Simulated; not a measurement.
# FeS₂: density of states, PBE and RPBE

FeS₂ in the cubic space group Pa3̄, a = 5.418 Å. The same cell was run with PBE and RPBE. Each set counts from its own valence-band top. Curves are smoothed (Gaussian, σ = 0.1 eV).

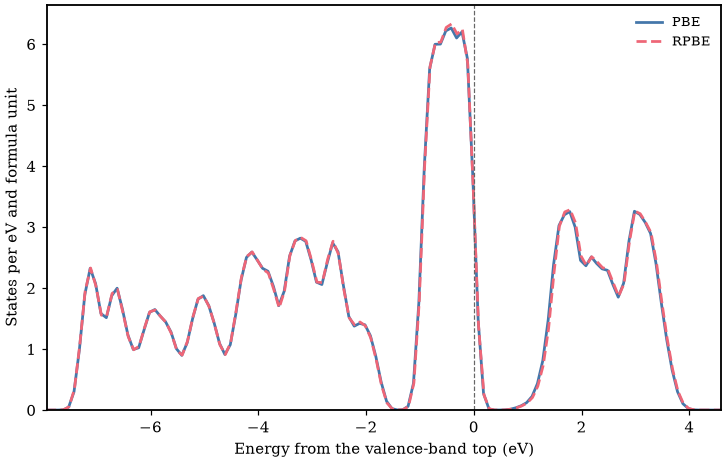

Means are taken over the group of filled bands that holds most of a shell.

| level | gap (eV) | mean energy of filled S 3p (eV) |
| --- | --- | --- |
| PBE | 0.60 | −4.50 |
| RPBE | 0.62 | −4.50 |

The gaps agree to within 0.03 eV. The mean energies in the table differ by less than 0.1 eV.

Unless a measurement is named, the values are calculated.

Measured cost of the runs behind these results (SCF, bands and DOS, FeS2, 12 atoms, k-mesh 4×4×4, cutoff 420 eV, dense mesh 8×8×8), all on 4 threads of Intel Xeon Platinum 8581C at 2.30GHz (Emerald Rapids), shared host:

| level | wall time |
| --- | --- |
| PBE, spin-polarised | 25 s |
| RPBE, spin-polarised | 22 s |
